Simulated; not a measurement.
# C₃H₅F₃O: one molecule under many settings

How do the results and run time of C₃H₅F₃O respond when the settings are drawn wide?

Program: an electronic-structure code, Gaussian basis. Level of theory: the settings change from run to run. These are calculated values, not measurements.

## Step 1: The relaxed structure

The structure was relaxed beforehand with PBE0-D4 in a triple-zeta def2 set.

SMILES `COC(F)C(F)F`, 12 atoms, charge 0, spin multiplicity 1.

Atoms are counted from 1 here; the program's logs count them from 0.

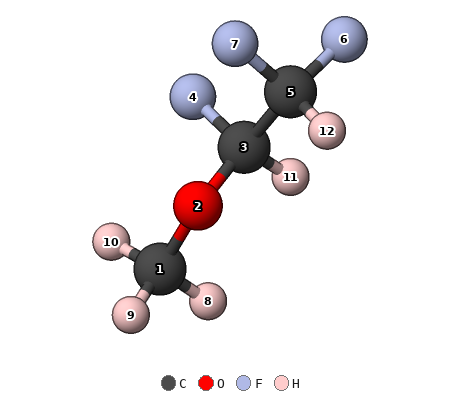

The structure; carbon dark grey, oxygen red, fluorine light blue, hydrogen pink; atoms are numbered from 1 in the order of the file.

## Step 2: wPBEh/def2-SVP

Options: high accuracy, the search for lower states set to light.

Input file in.yaml:

```yaml
crystal:
  periodic: [false, false, false]
  atoms:
    - {symbol: C, position_ang: [-1.244177, -0.758268, 1.220927]}
    - {symbol: O, position_ang: [-0.089656, -0.034217, 0.837296]}
    - {symbol: C, position_ang: [0.074334, 0.079509, -0.508488]}
    - {symbol: F, position_ang: [-0.892590, 0.879633, -1.067459]}
    - {symbol: C, position_ang: [1.440787, 0.701475, -0.759185]}
    - {symbol: F, position_ang: [1.693649, 0.685733, -2.087586]}
    - {symbol: F, position_ang: [1.463897, 1.979253, -0.341520]}
    - {symbol: H, position_ang: [-1.248849, -1.753040, 0.759558]}
    - {symbol: H, position_ang: [-1.203165, -0.862636, 2.303359]}
    - {symbol: H, position_ang: [-2.154470, -0.223782, 0.939948]}
    - {symbol: H, position_ang: [0.010542, -0.891905, -1.022401]}
    - {symbol: H, position_ang: [2.226696, 0.143045, -0.240549]}
basis:
  gaussian: {orbitals: def2-SVP}
hamiltonian: {xc: {name: wPBEh}}
accuracy: high
scf: {lower_state_search: light}
output: {forces: true}
```

On the command line:

```bash
dft run in.yaml --threads 4 --pin off --events-out ev --progress --plain --max-ram 11315MiB
```

Log:

```text
Functional definition: wPBEh
  name "wPBEh"
  cite "Heyd, Scuseria & Ernzerhof, J. Chem. Phys. 118, 8207 (2003) doi:10.1063/1.1564060"
  cite "Krukau, Vydrov, Izmaylov & Scuseria, J. Chem. Phys. 125, 224106 (2006) doi:10.1063/1.2404663"
  cite "Heyd & Scuseria, J. Chem. Phys. 120, 7274 (2004) doi:10.1063/1.1668634"
  cite "Ernzerhof & Perdew, J. Chem. Phys. 109, 3313 (1998) doi:10.1063/1.476928"
  cite "Perdew, Burke & Ernzerhof, Phys. Rev. Lett. 77, 3865 (1996) doi:10.1103/PhysRevLett.77.3865"
  parent pbe
  parameter a = 0.25
  parameter omega = 0.11/bohr
  exchange = wpbe_x - a*pbe_x_sr(omega) + a*exact_x_sr(omega)
  correlation = pbe_c
2945 factors; integrals over basis functions are off by at most 8.6e-9 eV
102 factors; integrals over basis functions are off by at most 1.7e-9 eV
mean field evaluation 1: about -13363.1912 eV, gradient 4.4e1 eV
mean field evaluation 2: about -13362.1454 eV, gradient 5.0e1 eV
mean field evaluation 4: about -13366.6946 eV, gradient 2.0e0 eV
mean field evaluation 8: about -13367.0801 eV, gradient 1.9e-1 eV
mean field evaluation 16: about -13367.0802 eV, gradient 1.4e-4 eV
mean field -13367.08023625 eV, -491.2311381499 hartree, gradient 2.7e-8 eV, S^2 0.000000; 0 other end points of the search recorded, 0 dependent functions left out
the calculation of the forces begins
reference -13367.08023921 eV, -491.2311382586 hartree; 29, 29 occupied and 94, 94 virtual orbitals, 2945 factors
Total energy: -13367.08023921 eV, -491.2311382586 hartree
Atom 0 at    -1.244177    -0.758268     1.220927 Å, force     0.431364     0.280825    -0.087126 eV/Å
Atom 1 at    -0.089656    -0.034217     0.837296 Å, force    -0.145311    -0.132217    -0.085954 eV/Å
Atom 2 at     0.074334     0.079509    -0.508488 Å, force    -0.011429     0.422355     0.154616 eV/Å
Atom 3 at    -0.892590     0.879633    -1.067459 Å, force     0.114835    -0.074553     0.066792 eV/Å
Atom 4 at     1.440787     0.701475    -0.759185 Å, force    -0.163743     0.310809    -0.302378 eV/Å
Atom 5 at     1.693649     0.685733    -2.087586 Å, force    -0.045812    -0.031221     0.112668 eV/Å
Atom 6 at     1.463897     1.979253    -0.341520 Å, force    -0.055860    -0.132716    -0.005355 eV/Å
Atom 7 at    -1.248849    -1.753040     0.759558 Å, force    -0.031893    -0.268382    -0.107971 eV/Å
Atom 8 at    -1.203165    -0.862636     2.303359 Å, force    -0.029551    -0.050877     0.306222 eV/Å
Atom 9 at    -2.154470    -0.223782     0.939948 Å, force    -0.259544     0.126211    -0.081699 eV/Å
Atom 10 at     0.010542    -0.891905    -1.022401 Å, force     0.012520    -0.267520    -0.139387 eV/Å
Atom 11 at     2.226696     0.143045    -0.240549 Å, force     0.184425    -0.182713     0.169572 eV/Å
Dipole moment:    -0.118660    -0.630413     0.289972 e Å
```

Wall time 10 s (4 threads of AMD EPYC 7R43, shared host).

Largest force 0.522 eV/Å, dipole 3.38 D.

## Step 3: PBEsol/pcseg-2

This run has D3(BJ) with three-body dispersion, high accuracy, the search for lower states set to off.

Edit in.yaml of step 2 so:

```diff
@@ -16,6 +16,5 @@
 basis:
-  gaussian: {orbitals: def2-SVP}
-hamiltonian: {xc: {name: wPBEh}}
+  gaussian: {orbitals: pcseg-2}
+hamiltonian: {xc: {name: PBEsol}, dispersion: d3bjatm}
 accuracy: high
-scf: {lower_state_search: light}
-output: {forces: true}
+scf: {lower_state_search: off}
```

Same command.

Log:

```text
Functional definition: PBEsol
  name "PBEsol"
  cite "Perdew et al., Phys. Rev. Lett. 100, 136406 (2008) doi:10.1103/PhysRevLett.100.136406"
  cite "Perdew, Burke & Ernzerhof, Phys. Rev. Lett. 77, 3865 (1996) doi:10.1103/PhysRevLett.77.3865"
  parent pbesol
  exchange = pbesol_x
  correlation = pbesol_c
these checks for a lower state are left out or cut short: stability, starts, cluster_reference, orbital_swaps, neighbouring_geometries, increment
5215 factors; integrals over basis functions are off by at most 2.1e-8 eV
mean field evaluation 1: about -13329.7394 eV, gradient 6.2e1 eV
mean field evaluation 2: about -13320.3427 eV, gradient 9.0e1 eV
mean field evaluation 4: about -13337.3891 eV, gradient 6.2e0 eV
mean field evaluation 8: about -13337.4485 eV, gradient 1.0e0 eV
mean field evaluation 16: about -13337.4501 eV, gradient 1.5e-4 eV
mean field -13337.45008977 eV, -490.1422503508 hartree, gradient 6.9e-9 eV, S^2 0.000000; 0 other end points of the search recorded, 0 dependent functions left out
reference -13337.45009425 eV, -490.1422505153 hartree; 29, 29 occupied and 251, 251 virtual orbitals, 5215 factors
Total energy: -13337.52136873 eV, -490.1448698042 hartree
Checks for a lower state left out: stability, starts, cluster_reference, orbital_swaps, neighbouring_geometries, increment
```

Run time: 26 s. Hardware: 4 threads of AMD EPYC 7R43, shared host; peak memory 1.8 GiB.

## Step 4: revPBE/def2-mTZVPP

Set apart from the defaults: coordinates scaled by 1.12, D3(BJ) dispersion, high accuracy.

Input file in.yaml:

```yaml
crystal:
  periodic: [false, false, false]
  atoms:
    - {symbol: C, position_ang: [-1.393478, -0.849260, 1.367438]}
    - {symbol: O, position_ang: [-0.100415, -0.038323, 0.937772]}
    - {symbol: C, position_ang: [0.083254, 0.089051, -0.569506]}
    - {symbol: F, position_ang: [-0.999701, 0.985189, -1.195554]}
    - {symbol: C, position_ang: [1.613681, 0.785652, -0.850287]}
    - {symbol: F, position_ang: [1.896887, 0.768020, -2.338097]}
    - {symbol: F, position_ang: [1.639565, 2.216763, -0.382502]}
    - {symbol: H, position_ang: [-1.398711, -1.963405, 0.850705]}
    - {symbol: H, position_ang: [-1.347545, -0.966153, 2.579762]}
    - {symbol: H, position_ang: [-2.413006, -0.250636, 1.052742]}
    - {symbol: H, position_ang: [0.011807, -0.998934, -1.145089]}
    - {symbol: H, position_ang: [2.493900, 0.160210, -0.269415]}
basis:
  gaussian: {orbitals: def2-mTZVPP}
hamiltonian: {xc: {name: revPBE}, dispersion: d3bj}
accuracy: high
output: {forces: true}
```

The command is unchanged.

Log:

```text
Functional definition: revPBE
  name "revPBE"
  cite "Zhang & Yang, Phys. Rev. Lett. 80, 890 (1998) doi:10.1103/PhysRevLett.80.890"
  cite "Perdew, Burke & Ernzerhof, Phys. Rev. Lett. 77, 3865 (1996) doi:10.1103/PhysRevLett.77.3865"
  parameter kappa = 1.245
  parameter beta = 0.06672455060314922
  exchange = pbe_x(kappa = kappa, mu = beta*pi^2/3)
  correlation = pbe_c(beta = beta)
3838 factors; integrals over basis functions are off by at most 3.4e-8 eV
mean field evaluation 1: about -13382.4099 eV, gradient 5.6e1 eV
mean field evaluation 2: about -13363.8110 eV, gradient 1.2e2 eV
mean field evaluation 4: about -13387.9270 eV, gradient 7.0e0 eV
mean field evaluation 8: about -13388.0104 eV, gradient 4.1e-1 eV
mean field evaluation 16: about -13388.0108 eV, gradient 2.0e-4 eV
mean field -13388.01077378 eV, -492.0003212167 hartree, gradient 8.8e-8 eV, S^2 0.000000; 0 other end points of the search recorded, 0 dependent functions left out
the calculation of the forces begins
reference -13388.01077779 eV, -492.0003213643 hartree; 29, 29 occupied and 149, 149 virtual orbitals, 3838 factors
Total energy: -13388.47815108 eV, -492.0174970157 hartree
Atom 0 at    -1.393478    -0.849260     1.367438 Å, force    -0.488634    -0.345313    -0.191844 eV/Å
Atom 1 at    -0.100415    -0.038323     0.937772 Å, force    -1.395318    -0.727431    -2.569286 eV/Å
Atom 2 at     0.083254     0.089051    -0.569506 Å, force    -0.523308    -0.233162     0.339190 eV/Å
Atom 3 at    -0.999701     0.985189    -1.195554 Å, force     2.266409    -1.847731     1.339110 eV/Å
Atom 4 at     1.613681     0.785652    -0.850287 Å, force     0.041167     0.516091     0.045875 eV/Å
Atom 5 at     1.896887     0.768020    -2.338097 Å, force    -0.751864     0.067957     3.586284 eV/Å
Atom 6 at     1.639565     2.216763    -0.382502 Å, force    -0.050239    -3.519852    -1.253828 eV/Å
Atom 7 at    -1.398711    -1.963405     0.850705 Å, force     0.142638     2.638238     1.136025 eV/Å
Atom 8 at    -1.347545    -0.966153     2.579762 Å, force     0.173164     0.434850    -2.915325 eV/Å
Atom 9 at    -2.413006    -0.250636     1.052742 Å, force     2.548578    -1.280235     0.653217 eV/Å
Atom 10 at     0.011807    -0.998934    -1.145089 Å, force     0.065652     2.650778     1.329743 eV/Å
Atom 11 at     2.493900     0.160210    -0.269415 Å, force    -2.028246     1.645808    -1.499162 eV/Å
Dipole moment:    -0.133096    -0.804128     0.401608 e Å
```

It took 15 s on 4 threads of AMD EPYC 7R43, shared host; peak memory 0.84 GiB.

Largest force 3.737 eV/Å, dipole 4.36 D.

## Step 5: PBE/ANO-RCC-VTZP

Set apart from the defaults: atoms shaken by 0.08 Å, D3(BJ) dispersion.

Input file in.yaml:

```yaml
crystal:
  periodic: [false, false, false]
  atoms:
    - {symbol: C, position_ang: [-1.377402, -0.723268, 1.372382]}
    - {symbol: O, position_ang: [-0.051089, -0.183393, 0.990396]}
    - {symbol: C, position_ang: [-0.036353, 0.077519, -0.380134]}
    - {symbol: F, position_ang: [-1.017115, 0.845647, -1.041090]}
    - {symbol: C, position_ang: [1.420424, 0.556291, -0.694876]}
    - {symbol: F, position_ang: [1.683347, 0.607375, -2.098246]}
    - {symbol: F, position_ang: [1.394570, 1.913352, -0.278871]}
    - {symbol: H, position_ang: [-1.170598, -1.714092, 0.745503]}
    - {symbol: H, position_ang: [-1.283051, -0.908897, 2.185694]}
    - {symbol: H, position_ang: [-2.263824, -0.203254, 1.029850]}
    - {symbol: H, position_ang: [-0.008456, -0.976362, -1.041509]}
    - {symbol: H, position_ang: [2.239886, 0.117919, -0.377239]}
basis:
  gaussian: {orbitals: ANO-RCC-VTZP}
hamiltonian: {xc: {name: PBE}, dispersion: d3bj}
```

Launched as before.

Log:

```text
Functional definition: PBE
  name "PBE"
  cite "Perdew, Burke & Ernzerhof, Phys. Rev. Lett. 77, 3865 (1996) doi:10.1103/PhysRevLett.77.3865"
  parent pbe
  parameter kappa = 0.804
  parameter beta = 0.06672455060314922
  exchange = pbe_x(kappa = kappa, mu = beta*pi^2/3)
  correlation = pbe_c(beta = beta)
1787 factors; their error is unknown
mean field evaluation 1: about -13380.5817 eV, gradient 6.4e1 eV
mean field evaluation 2: about -13369.7417 eV, gradient 9.4e1 eV
mean field evaluation 4: about -13388.5721 eV, gradient 8.4e0 eV
mean field evaluation 8: about -13388.6955 eV, gradient 3.4e-1 eV
mean field evaluation 16: about -13388.6469 eV, gradient 2.0e-3 eV
mean field -13388.64691798 eV, -492.0236990851 hartree, gradient 4.7e-5 eV, S^2 0.000000; 0 other end points of the search recorded, 0 dependent functions left out
reference -13388.64699891 eV, -492.0237020589 hartree; 29, 29 occupied and 251, 251 virtual orbitals, 1787 factors
Total energy: -13388.84605760 eV, -492.0310173311 hartree
Relativity: scalar
```

Run time: 8.5 s. Hardware: 4 threads of AMD EPYC 7R43, shared host.

## Step 6: RPBE/def2-TZVPP

Input file in.yaml:

```yaml
crystal:
  periodic: [false, false, false]
  atoms:
    - {symbol: C, position_ang: [-1.244177, -0.758268, 1.220927]}
    - {symbol: O, position_ang: [-0.089656, -0.034217, 0.837296]}
    - {symbol: C, position_ang: [0.074334, 0.079509, -0.508488]}
    - {symbol: F, position_ang: [-0.892590, 0.879633, -1.067459]}
    - {symbol: C, position_ang: [1.440787, 0.701475, -0.759185]}
    - {symbol: F, position_ang: [1.693649, 0.685733, -2.087586]}
    - {symbol: F, position_ang: [1.463897, 1.979253, -0.341520]}
    - {symbol: H, position_ang: [-1.248849, -1.753040, 0.759558]}
    - {symbol: H, position_ang: [-1.203165, -0.862636, 2.303359]}
    - {symbol: H, position_ang: [-2.154470, -0.223782, 0.939948]}
    - {symbol: H, position_ang: [0.010542, -0.891905, -1.022401]}
    - {symbol: H, position_ang: [2.226696, 0.143045, -0.240549]}
basis:
  gaussian: {orbitals: def2-TZVPP}
hamiltonian: {xc: {name: RPBE}}
output: {forces: true}
```

Same command.

Log:

```text
Functional definition: RPBE
  name "RPBE"
  cite "Hammer, Hansen & Nørskov, Phys. Rev. B 59, 7413 (1999) doi:10.1103/PhysRevB.59.7413"
  cite "Perdew, Burke & Ernzerhof, Phys. Rev. Lett. 77, 3865 (1996) doi:10.1103/PhysRevLett.77.3865"
  parameter kappa = 0.804
  parameter beta = 0.06672455060314922
  exchange = rpbe_x(kappa = kappa, mu = beta*pi^2/3)
  correlation = pbe_c(beta = beta)
1454 factors; their error is unknown
mean field evaluation 1: about -13387.4059 eV, gradient 6.0e1 eV
mean field evaluation 2: about -13378.7450 eV, gradient 8.8e1 eV
mean field evaluation 4: about -13394.3539 eV, gradient 5.8e0 eV
mean field evaluation 8: about -13394.4105 eV, gradient 2.2e-1 eV
mean field evaluation 16: about -13394.3723 eV, gradient 1.2e-2 eV
mean field -13394.37230356 eV, -492.2341031240 hartree, gradient 2.4e-5 eV, S^2 0.000000; 0 other end points of the search recorded, 0 dependent functions left out
the calculation of the forces begins
reference -13394.37234153 eV, -492.2341045194 hartree; 29, 29 occupied and 258, 258 virtual orbitals, 1454 factors
Total energy: -13394.37234153 eV, -492.2341045194 hartree
Atom 0 at    -1.244177    -0.758268     1.220927 Å, force    -0.392689    -0.254008     0.174323 eV/Å
Atom 1 at    -0.089656    -0.034217     0.837296 Å, force     0.500054     0.241372     0.771673 eV/Å
Atom 2 at     0.074334     0.079509    -0.508488 Å, force     0.292352    -0.487162    -0.197559 eV/Å
Atom 3 at    -0.892590     0.879633    -1.067459 Å, force    -0.838270     0.647341    -0.549163 eV/Å
Atom 4 at     1.440787     0.701475    -0.759185 Å, force     0.161824    -0.544699     0.382352 eV/Å
Atom 5 at     1.693649     0.685733    -2.087586 Å, force     0.273173    -0.066721    -1.144147 eV/Å
Atom 6 at     1.463897     1.979253    -0.341520 Å, force     0.079437     1.114985     0.423263 eV/Å
Atom 7 at    -1.248849    -1.753040     0.759558 Å, force    -0.039075    -0.267187    -0.094112 eV/Å
Atom 8 at    -1.203165    -0.862636     2.303359 Å, force    -0.007617    -0.035317     0.273861 eV/Å
Atom 9 at    -2.154470    -0.223782     0.939948 Å, force    -0.258756     0.098851    -0.040791 eV/Å
Atom 10 at     0.010542    -0.891905    -1.022401 Å, force    -0.013511    -0.281002    -0.149510 eV/Å
Atom 11 at     2.226696     0.143045    -0.240549 Å, force     0.243078    -0.166452     0.149809 eV/Å
Dipole moment:    -0.102682    -0.573043     0.283428 e Å
```

It took 5.5 s on 4 threads of AMD EPYC 7R43, shared host.

Largest force 1.195 eV/Å, dipole 3.11 D.

(Continued in part 2 of 2.)
